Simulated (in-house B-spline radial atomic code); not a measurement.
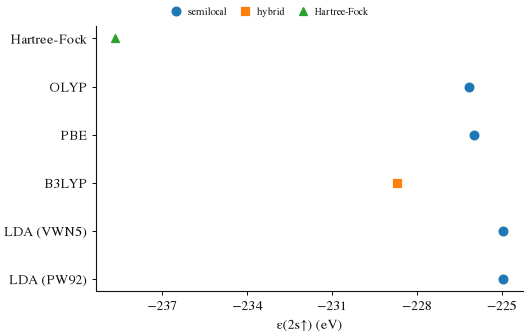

Ne⁷⁺ (Z = 10, 3 electrons); electrons: [He] 2s1 (high spin). All runs are non-relativistic, spin-polarised and spherical, computed with an in-house B-spline radial code. Hartree-Fock is the average over the configuration. The plot shows the eigenvalue (eV) of the 2s up orbital by 6 methods.

Rank the methods.

The deepest is Hartree-Fock (−238.7) and the shallowest LDA (PW92) (−224.9), a spread of 13.7 eV. In order (eV): Hartree-Fock (−238.7), B3LYP (−228.7), OLYP (−226.2), PBE (−226.0), LDA (VWN5) (−224.9), LDA (PW92) (−224.9). On the whole, exact exchange removes self-interaction and deepens occupied levels.

Timing: 6 timed runs behind this took 0.05 to 0.28 s of wall time each (median 0.06 s), on one thread (processor not recorded).
